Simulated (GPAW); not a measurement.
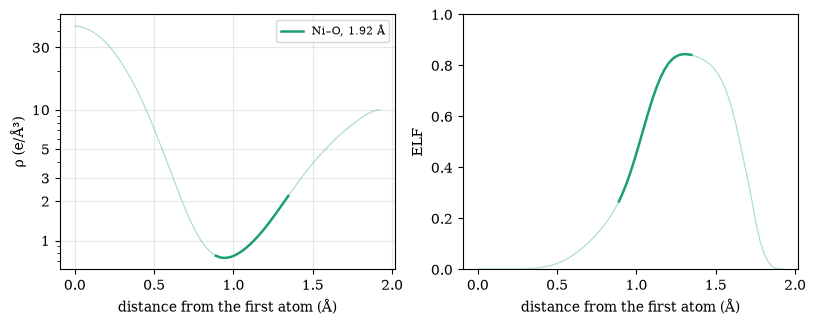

The picture shows: NiO2. Valence pseudo-density and ELF along straight lines between neighbouring atoms. Thin, pale parts lie inside the atomic spheres.

Space group C2/m; not relaxed (largest force 1.5 eV/Å); computed pressure about −7 GPa in this cell; spin-polarised.

Computed with Kohn-Sham DFT of a periodic cell, PBE, GPAW PAW data sets (gpaw-data 1.2.1) (GPAW 26.7.0).

The density is the valence pseudo-density of a PAW calculation; it isn't the true density close to the nuclei.

```
Ni O
1.0
     4.87540    0.00000    0.00000
     0.00000    2.81410    0.00000
    -1.60732    0.00000    4.52531
Ni O
2 4
Cartesian
  0.0000 0.0000 0.0000
  2.4377 1.4070 0.0000
  0.0413 0.0000 3.4800
  2.4790 1.4070 3.4800
  0.7891 1.4070 1.0453
  3.2268 0.0000 1.0453
```

> What can be read from the curves?

Ni–O (1.92 Å): ρ at the midpoint is about 0.74 e/Å³; the ELF peaks at about 0.85 in the valence shell of O, 0.6 Å from its nucleus, and is about 0.40 at the midpoint.

Cost: a run of the PBE single point behind this (3 atoms in its input) took 3.4 min on one thread of Intel Xeon Platinum 8488C (Sapphire Rapids). The host was shared with other jobs.
